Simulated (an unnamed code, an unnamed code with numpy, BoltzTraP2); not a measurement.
**What limits the mobility in SiC (Moissanite 6H)**

Wanted: Fröhlich constants, polaron energies and a first estimate of mobilities in SiC (Moissanite 6H).

Calculated with the unnamed code; DFT PBEsol, scalar-relativistic, plane waves, PAW.

Experimental background.

“Lattice Defects and Exfoliation Efficiency of 6H-SiC via H2+ Implantation at Elevated Temperature” (2020, pmc:7765353) quotes from earlier work for SiC, 6H polytype (as-grown research grade wafer, Si-face (0001), before implantation, 300 K): Raman mode (A1(LA), lower-frequency line) 504 cm⁻¹ [paper calls it second-order, but it is a folded longitudinal acoustic first-order mode]; Raman mode (A1(LA), higher-frequency line) 513 cm⁻¹ [paper calls it second-order, but it is a folded longitudinal acoustic first-order mode].

This is a report of a sequence of runs, with most program output left out.

The database entry behind the starting cell differs from later determinations by our own check (an axis about 0.5 % long against later determinations), so it need not match the best structure at ambient conditions.

## Step 1: Starting point

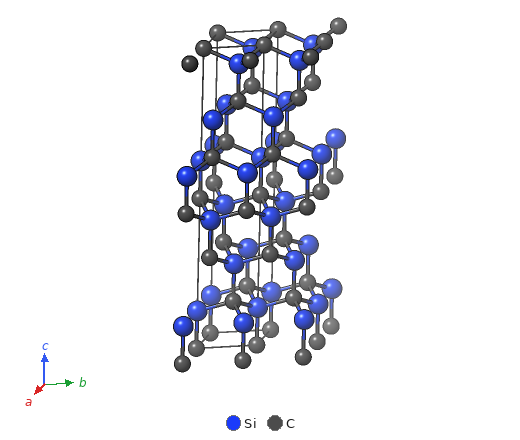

The starting structure, seen slightly off an axis (silicon blue, carbon dark grey). 2×2×1 cells are drawn. Bonds to atoms that aren't drawn are left out. Some periodic images of atoms are drawn too.

## Step 2: The cell as tabulated

The cell keeps its given size, so that the results do not carry the functional's error in volume. The ions relax in it.

File input.yaml:

```yaml
crystal:
  lattice:
    - [3.095, 0.0, 0.0]
    - [-1.5475, 2.680349, 0.0]
    - [0.0, 0.0, 15.17]
  atoms:
    - { symbol: Si, position: [0.0, 0.0, 0.125] }
    - { symbol: Si, position: [0.0, 0.0, 0.625] }
    - { symbol: Si, position: [0.333333, 0.666667, 0.2917] }
    - { symbol: Si, position: [0.666667, 0.333333, 0.7917] }
    - { symbol: Si, position: [0.333333, 0.666667, 0.9583] }
    - { symbol: Si, position: [0.666667, 0.333333, 0.4583] }
    - { symbol: C, position: [0.0, 0.0, 0.0] }
    - { symbol: C, position: [0.0, 0.0, 0.5] }
    - { symbol: C, position: [0.333333, 0.666667, 0.1667] }
    - { symbol: C, position: [0.666667, 0.333333, 0.6667] }
    - { symbol: C, position: [0.333333, 0.666667, 0.8333] }
    - { symbol: C, position: [0.666667, 0.333333, 0.3333] }
kpoints:
  mp_grid: { grid: [12, 12, 2] }
hamiltonian:
  xc: pbesol
scf:
  occupations: { method: gaussian, width: 0.02 }
output:
  forces: true
  stress: true
  eigenvalues: true
  populations: true
  write_density: true
  write_potential: true
  elf: true
  volumetric_format: npy
relax:
  adjacent_minimum: "off"
  f_tol: 0.001
  max_steps: 60
```

Command:

```
$ dft run input.yaml --threads 4 --pin off --max-ram 16384MiB --backend cpu --events-out ev --progress --plain --runs-dir out
```

Run time: 18 s. Hardware: 4 threads of Arm Neoverse V2, shared host; peak memory 0.49 GiB.

Relaxation path:

| step | energy less that of the first step (eV) | largest force component (eV/Å) |
| --- | --- | --- |
| 1 | 0.0000 | 0.1432 |
| 2 | -0.0007 | 0.0656 |
| 3 | -0.0009 | 0.0095 |
| 4 | -0.0009 | 0.0021 |
| 5 | -0.0009 | 0.0000 |

The run keeps the 12 symmetry operations that it works with, so distortions that break them were not tested.

Numbers from this step:

```yaml
free_energy: -5212.2332 eV
pressure: -3.156 GPa
energy_per_atom: -434.3528 eV
volume_per_atom: 10.49 Å³
vbm_k: 0, 0, 0
cbm_k: 0, -0.5, 0
gap_on_the_ground_state_mesh: 1.927 eV
direct_gap_on_the_ground_state_mesh: 3.025 eV
```

First to last step the energy falls by 0.001 eV; the largest move, 0.005 Å, is that of C7 and 1 other atom alike.

## Step 3: Curvature at the band edges

Central differences along 13 directions give the curvature at each extremum. Two step lengths are used, which the caption names.

File input.yaml:

```yaml
crystal:
  lattice:
    - [3.0950002167, 0.0, 0.0]
    - [-1.5475001083, 2.6803488124, 0.0]
    - [0.0, 0.0, 15.17]
  atoms:
    - { symbol: Si, position: [0.0, 0.0, 0.1250583494] }
    - { symbol: Si, position: [0.0, 0.0, 0.6250583494] }
    - { symbol: Si, position: [0.3333333333, 0.6666666667, 0.2918384344] }
    - { symbol: Si, position: [0.6666666667, 0.3333333333, 0.7918384344] }
    - { symbol: Si, position: [0.3333333333, 0.6666666667, 0.9583279452] }
    - { symbol: Si, position: [0.6666666667, 0.3333333333, 0.4583279452] }
    - { symbol: C, position: [0.0, 0.0, -0.0003377884] }
    - { symbol: C, position: [0.0, 0.0, 0.4996622116] }
    - { symbol: C, position: [0.3333333333, 0.6666666667, 0.1668127793] }
    - { symbol: C, position: [0.6666666667, 0.3333333333, 0.6668127793] }
    - { symbol: C, position: [0.3333333333, 0.6666666667, 0.83330028] }
    - { symbol: C, position: [0.6666666667, 0.3333333333, 0.33330028] }
kpoints:
  mp_grid: { grid: [12, 12, 2] }
hamiltonian:
  xc: pbesol
scf:
  occupations: { method: gaussian, width: 0.01 }
  n_extra_bands: 18
output:
  eigenvalues: true
  eigenstates:
    kpoints:
      - [0.0, -0.5, 0.241761712]
      - [0.003940677, -0.501970338, 0.241761712]
      - [0.0, -0.496587274, 0.241761712]
      - [0.0, -0.5, 0.261076756]
      - [0.002786479, -0.498980078, 0.241761712]
      - [0.002786479, -0.503806401, 0.241761712]
      - [0.002786479, -0.50139324, 0.25541951]
      - [0.002786479, -0.50139324, 0.228103913]
      [... 98 more points cut here ...]
checkpoint:
  read: start.run
  write: ck
  compress: false
  write_wavefunctions: false
  write_every: 100000
```

It took 15 s on 4 threads; peak memory 0.57 GiB.

This step gave:

| Item | Value |
| --- | --- |
| free energy | -5212.2333 eV |
| gap | 1.919 eV |
| least direct gap at the extrema | 3.068 eV |

Principal masses from central differences at 0.008 and 0.03 1/Å; none where several bands meet, where no mass tensor could be fitted or where the gap at the point is too small for a parabola. Band extrema:

| band | point | k1 | k2 | k3 | valleys in the zone | degeneracy | E - E_VBM (eV) | direct gap there (eV) | m1 (m_e) | m2 (m_e) | m3 (m_e) | DOS mass of one valley (m_e) | conductivity mass (m_e) | non-parabolicity (1/eV) |
| --- | --- | --- | --- | --- | --- | --- | --- | --- | --- | --- | --- | --- | --- | --- |
| conduction | (0,-0.5,0.24) | 0 | -0.5 | 0.2418 | 6 | 1 | 1.919 | 3.068 | 0.234 | 0.743 | 1.47 | 0.635 | 0.476 | - |
| valence | Γ | 0 | 0 | 0 | 1 | 2 | 0 | 4.981 | - | - | - | - | - | - |

The refined gap is 1.919 eV, 8 meV under the value on the ground-state mesh, which misses an extremum.

## Step 4: Deformation potentials

Levels of different cells share no zero. Differences between bands need none; single edges are taken against the potential at the nuclei.

This step: DFT PBEsol, scalar-relativistic, plane waves, PAW (unnamed code with numpy post-processing).

This step gave:

| Item | Value |
| --- | --- |
| modulus for uniform scaling (Voigt) | 209.7 GPa |
| conduction volume potential | 3.549 eV, from the electrostatic potential at the nuclei |
| valence volume potential | 3.459 eV, from the electrostatic potential at the nuclei |
| longitudinal constants | 476.1, 476.1, 525.9 GPa, along x, y and z of the run's Cartesian frame, ions relaxed |
| bulk modulus | 209.7 GPa |
| volume deformation potential of the gap | 0.09 eV, dE_gap/dlnV |
| pressure coefficient of the gap | -0.4 meV/GPa |

Central differences at +-0.005; hydro per unit volume strain; mean over a degenerate set; potential at the nuclei: smooth potential under a Gaussian of 0.2 Å, mean over atoms; neither reference gives absolute potentials; axial rows are left out, since a level close to the edge can cross it under strain. Deformation, by row:

| strain | band | point | kx (Å⁻¹) | ky (Å⁻¹) | kz (Å⁻¹) | dE/d(strain), from the electrostatic potential at the nuclei (eV) | the same from the deepest semicore band (eV) | lowest branch less the mean (eV) | highest branch less the mean (eV) |
| --- | --- | --- | --- | --- | --- | --- | --- | --- | --- |
| hydro | conduction | (0,-0.5,0.24) | -1.015 | 0.586 | -0.1 | 3.549 | - | - | - |
| hydro | valence | Γ | 0 | 0 | 0 | 3.459 | - | 0 | 0 |

One per cent more volume, by uniform scaling, moves the gap of 1.92 eV by +1 meV.

## Step 5: Linear response at Γ

The response to fields and displacements at Γ gives ε∞, the Born charges and the optical modes.

This step: DFT PBEsol, scalar-relativistic, plane waves, PAW (unnamed code).

input.yaml, the sections that differ from step 3:

```yaml
scf:
  occupations: { method: fixed }
output:
  eigenvalues: true
phonons:
  method: dfpt
  dielectric: true
  rigid_motions: translations
# crystal, kpoints, hamiltonian: as in step 3
# checkpoint: removed
```

It took 2.5 min on 4 threads; peak memory 1.9 GiB; 9.6 min of CPU time.

This step gave:

| Item | Value |
| --- | --- |
| free energy | -5212.2332 eV |
| point group | 6mm |

ε∞:

```
7.14 0.00 0.00
0.00 7.14 0.00
0.00 0.00 7.39
```

ε₀ (ions relaxed, fixed cell):

```
10.51  0.00  0.00
 0.00 10.51  0.00
 0.00  0.00 11.01
```

Born charge (rows field, columns displacement) (e), principal values of the symmetric part by kind of site:

| atom | atoms with these values | low | middle | high | mean |
| --- | --- | --- | --- | --- | --- |
| Si1 | 2 | 2.60 | 2.68 | 2.68 | 2.65 |
| Si3 | 2 | 2.71 | 2.71 | 2.79 | 2.74 |
| Si5 | 2 | 2.69 | 2.69 | 2.88 | 2.75 |
| C7 | 2 | -2.71 | -2.71 | -2.70 | -2.71 |
| C9 | 2 | -2.81 | -2.67 | -2.67 | -2.72 |
| C11 | 2 | -2.76 | -2.69 | -2.69 | -2.72 |

In full for C11:

```
-2.69  0.00  0.00
 0.00 -2.69  0.00
 0.00  0.00 -2.76
```

Transverse modes. Lines of the infrared spectrum (strongest = 100):

| position (cm⁻¹) | lines merged | IR intensity ((D/A)^2/amu), degenerate modes summed, relative |
| --- | --- | --- |
| 139 | 1 | 0.0 |
| 144 | 1 | 0.0 |
| 225 | 1 | 0.0 |
| 230 | 1 | 0.0 |
| 255 | 1 | 0.0 |
| 272 | 1 | 0.0 |
| 275 | 1 | 0.0 |
| 489 | 1 | 0.1 |
| 497 | 1 | 0.0 |
| 594 | 1 | 0.0 |
| 746 | 1 | 0.0 |
| 749 | 1 | 0.1 |
| 756 | 1 | 0.0 |
| 766 | 2 | 52 |
| 767 | 1 | 0.0 |
| 774 | 1 | 100 |
| 811 | 1 | 0.0 |
| 857 | 1 | 0.1 |
| 861 | 1 | 0.0 |
| 912 | 1 | 0.0 |
| 919 | 1 | 0.0 |

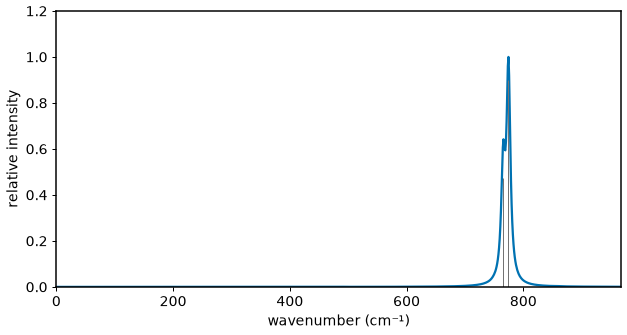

The infrared spectrum, broadened with Lorentzians of width 8 cm⁻¹; bars mark the lines.

No LO-TO term; unit eigenvectors of the mass-weighted matrix. Modes at Γ, with each element's share of the kinetic energy:

| mode | frequency (cm⁻¹) | symmetry | Si % | C % |
| --- | --- | --- | --- | --- |
| 1 | 0.0 | - | 70 | 30 |
| 2 | 0.0 | - | 70 | 30 |
| 3 | 0.0 | - | 70 | 30 |
| 4 | 139.3 | E2 | 71 | 29 |
| 5 | 139.3 | E2 | 71 | 29 |
| 6 | 143.6 | E2 | 71 | 29 |
| 7 | 143.6 | E2 | 71 | 29 |
| 8 | 225.1 | E1 | 73 | 27 |
| 9 | 225.1 | E1 | 73 | 27 |
| 10 | 230.4 | E1 | 74 | 26 |
| 11 | 230.4 | E1 | 74 | 26 |
| 12 | 254.9 | E2 | 74 | 26 |
| 13 | 254.9 | E2 | 74 | 26 |
| 14 | 272.3 | B1 | 72 | 28 |
| 15 | 274.7 | B1 | 72 | 28 |
| 16 | 488.7 | A1 | 82 | 18 |
| 17 | 496.7 | A1 | 82 | 18 |
| 18 | 593.7 | B1 | 100 | 0 |
| 19 | 746.3 | E2 | 26 | 74 |
| 20 | 746.3 | E2 | 26 | 74 |
| 21 | 749.1 | E1 | 27 | 73 |
| 22 | 749.1 | E1 | 27 | 73 |
| 23 | 756.5 | E1 | 26 | 74 |
| 24 | 756.5 | E1 | 26 | 74 |
| 25 | 765.5 | - | 30 | 70 |
| 26 | 766.1 | - | 29 | 71 |
| 27 | 766.1 | - | 29 | 71 |
| 28 | 767.3 | - | 28 | 72 |
| 29 | 767.3 | - | 28 | 72 |
| 30 | 774.5 | E1 | 30 | 70 |

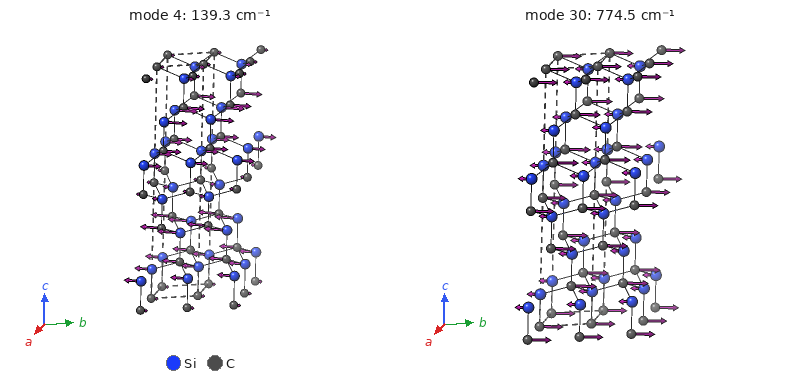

Displacement patterns of modes 4 and 30 at Γ; arrows are exaggerated. Bonds to atoms that aren't drawn are left out. 2×2×1 cells are drawn. Some periodic images of atoms are drawn too.

The ions raise the dielectric constant from 7.22 to 10.7, as means over the axes. At Γ itself the modes leave out the LO-TO term; with it the longitudinal polar modes lie above their transverse partners.

## Step 6: Models fed with these numbers

The masses and dielectric data now enter closed formulas: Feynman's polaron for polar coupling, and, with the potentials and the stiffness, relaxation times for acoustic, polar and impurity scattering.

This step: DFT PBEsol, scalar-relativistic, plane waves, PAW (unnamed code with numpy post-processing).

Numbers from this step:

```
electron hydrogenic level          : 56.8 meV, effective-mass donor or acceptor, conductivity mass and static constant
electron bohr radius               : 11.9 Å
Fröhlich estimate of the gap shift : -118.7 meV, zero-point, weak-coupling estimate
```

Parabolic valleys; elastic rates added, polar scattering with in-scattering (Rode's ladder). Holes at 300 K, model:

| n = N_ionised (cm^-3) | mobility (cm²/Vs) | \|S\| (uV/K) | conductivity (S/cm) | power factor (uW/cm K²) |
| --- | --- | --- | --- | --- |
| 1.00e15 | 253 | 1178 | 0.0405 | 0.0562 |
| 1.00e16 | 244 | 983 | 0.39 | 0.377 |
| 1.00e17 | 206 | 796 | 3.31 | 2.09 |
| 1.00e18 | 126 | 619 | 20.1 | 7.72 |
| 1.00e19 | 53.8 | 436 | 86.2 | 16.4 |
| 1.00e20 | 30.1 | 229 | 482 | 25.3 |

Isotropic Froehlich model, one effective LO mode; binding, v, w, mass and radius near 0 K, while the mobility takes v and w at 300 K. Polarons, by row:

| carrier | Froehlich alpha | alpha hw (meV) | Feynman binding energy (meV) | v | w | model mass v²/w² (band masses) | radius (Å) | Hellwarth mobility at 300 K (cm²/Vs) |
| --- | --- | --- | --- | --- | --- | --- | --- | --- |
| electron | 0.386 | 44.9 | 45.4 | 2.99 | 2.9 | 1.06 | 29.6 | 646 |
| hole | 0.635 | 73.8 | 74.8 | 3.02 | 2.87 | 1.11 | 14 | 145 |

300 K, model. The mobility, hole, mobility by carriers:

| carriers (cm^-3) | mobility, hole, mobility (cm²/Vs) |
| --- | --- |
| 1.0e15 | 253 |
| 1.0e16 | 244 |
| 1.0e17 | 206 |
| 1.0e18 | 126 |
| 1.0e19 | 53.8 |
| 1.0e20 | 30.1 |

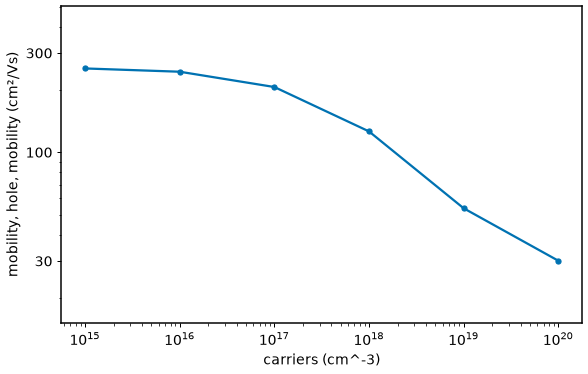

Mobility, hole, mobility against carriers.

Models at n = N_ionised = 1e16 cm^-3; no intervalley or optical deformation scattering. The electron mobility, Hellwarth polaron by temperature:

| temperature (K) | electron mobility, Hellwarth polaron (cm²/Vs) |
| --- | --- |
| 100 | 1.9e6 |
| 150 | 31400 |
| 200 | 4310 |
| 300 | 646 |
| 400 | 263 |
| 500 | 156 |
| 700 | 87.2 |

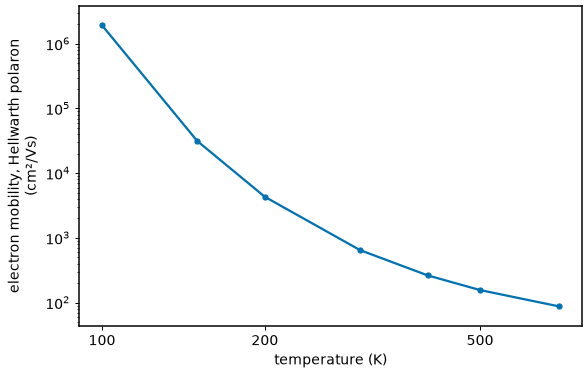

Electron mobility, Hellwarth polaron, plotted against temperature.

Models at n = N_ionised = 1e16 cm^-3; no intervalley or optical deformation scattering. Hole mobility against temperature; values in cm²/Vs:

| temperature (K) | Hellwarth polaron | acoustic | polar optical | impurity | total |
| --- | --- | --- | --- | --- | --- |
| 100 | 4.4e5 | 2390 | 5.2e6 | 5840 | 1260 |
| 150 | 7070 | 1300 | 59800 | 9600 | 906 |
| 200 | 970 | 844 | 6430 | 13700 | 610 |
| 300 | 145 | 460 | 656 | 23000 | 244 |
| 400 | 59.1 | 299 | 195 | 33300 | 110 |
| 500 | 35.1 | 214 | 89.9 | 44400 | 60 |
| 700 | 19.6 | 129 | 35.5 | 69000 | 27.1 |

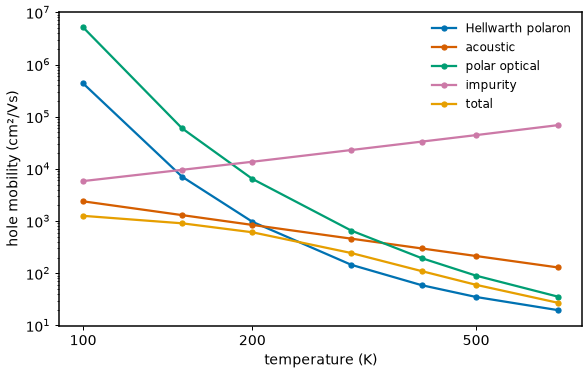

Hole mobility against temperature.

Formulas: α = (e²/4πε₀ħ)(1/ε∞ − 1/ε₀)√(m/2ħω) with the density-of-states mass of one valley; Feynman's variational v and w at temperature (Ōsaka), with Hellwarth's mobility on the conductivity mass; acoustic rate ∝ D² kT g(E)/C; Brooks–Herring impurities; elastic rates added at each energy, and the polar term solved with its in-scattering on Rode's ladder of energies E ± ħω; hydrogenic level 13.6 eV · m/ε₀² on the conductivity mass. The relaxation-time rows were computed again from the same inputs, since a first pass had left out the in-scattering and read low.

The models took:

| Item | Value |
| --- | --- |
| masses from | DFT PBEsol, scalar-relativistic, plane waves, PAW  |
| coupling from | DFT PBEsol, scalar-relativistic, plane waves, PAW  |
| ε∞ | 7.221  |
| ε static | 10.68  |
| LO energy | 116.3 meV, effective (Hellwarth-Biaggio B) |
| longitudinal modulus | 492.7 GPa |
| potential reference | electrostatic potential at the nuclei  |
| electron DOS mass | 0.635 m_e, one valley and band |
| electron conductivity mass | 0.476 m_e |
| electron valleys or bands | 6  |
| hole DOS mass | 1.71 m_e, one valley and band |
| hole conductivity mass | 1.22 m_e |
| hole valleys or bands | 2  |
| hole deformation potential | 4.9 eV (0.5 at least) |

## Step 7: Outcome

| Property | Result |
| --- | --- |
| electron polaron | α = 0.386, binding 45.4 meV, Hellwarth mobility (polar modes) 646 cm²/Vs at 300 K |
| hole polaron | α = 0.635, binding 74.8 meV, Hellwarth mobility (polar modes) 145 cm²/Vs at 300 K |
| hole mobility, model, 300 K, 1e17 cm⁻³ | 206 cm²/Vs |
| electron hydrogenic level | 56.8 meV, effective-mass donor or acceptor, conductivity mass and static constant |
| electron bohr radius | 11.9 Å |
| Fröhlich estimate of the gap shift | -118.7 meV, zero-point, weak-coupling estimate |

In words: The relaxation-time mobilities include in-scattering, computed again from the inputs after a first pass without it. Both carriers couple weakly to the polar modes (α under 1), and a band picture holds. No relaxation-time mobility is given for the electron: the model takes no shear part into its acoustic potential for this edge. The continuum model cannot tell whether a carrier traps itself on a few atoms, as holes do in many halides and oxides. Two models stand side by side: the polaron model dresses the carrier and counts polar modes alone, while the relaxation-time model keeps the bare mass and adds acoustic and impurity scattering, so their mobilities need not agree. Hellwarth's formula also reads low where kT is well under the phonon energy, by about 3kT/2ħω. For holes at 300 K and 1e16 cm⁻³ the acoustic scattering limits the model's mobility. The masses differ strongly by direction, which one averaged mobility hides. These are closed-form models on parabolic, isotropic bands, good for trends. They leave out intervalley, optical deformation and piezoelectric scattering, so where polar coupling is weak the mobilities can be several times too high, for holes up to ten times. Semilocal functionals usually give gaps that are too small, and light masses that are too light along with them. The cell is held at the given size, where this functional leaves a pressure of -3.2 GPa; gaps, masses and elastic constants belong to that cell. Below cubic symmetry pressure strains the axes unequally, so the pressure coefficient is built from the potentials along the axes and differs from −a/B.

Comparison with the measured values:

| quantity | measured | PBEsol |
| --- | --- | --- |
| Raman mode, A1(LA), lower-frequency line (cm⁻¹) | 504 | 489 (-3.0 %) |
| Raman mode, A1(LA), higher-frequency … (cm⁻¹) | 513 | 497 (-3.2 %) |

Measured values from pmc:7765353 (2020).

Verdict: The Raman mode is off by -3.0 %: fair agreement. The Raman mode is off by -3.2 %: fair agreement. The grades are ours: good and fair within 3 and 7 % for the Raman mode. 3 further measured lines are left out: they lack a usable label, or no computed mode of their label or degeneracy could be paired (by label, or within 15 % without labels). Zero-point motion and thermal motion (measured at up to 300 K) are not in the computed Raman mode.

[Launcher and loader lines and one remark on files are left out of these logs.]

[Logs are printed without paths, hosts, clocks, repeated set-up lines and the standing remarks that a program may print on its own settings, such as how far it seeks lower states.]

[Hosts, paths, dates, database ids (printed as entryN), source tags and the programs' standing remarks are cut or masked in the printed files.]
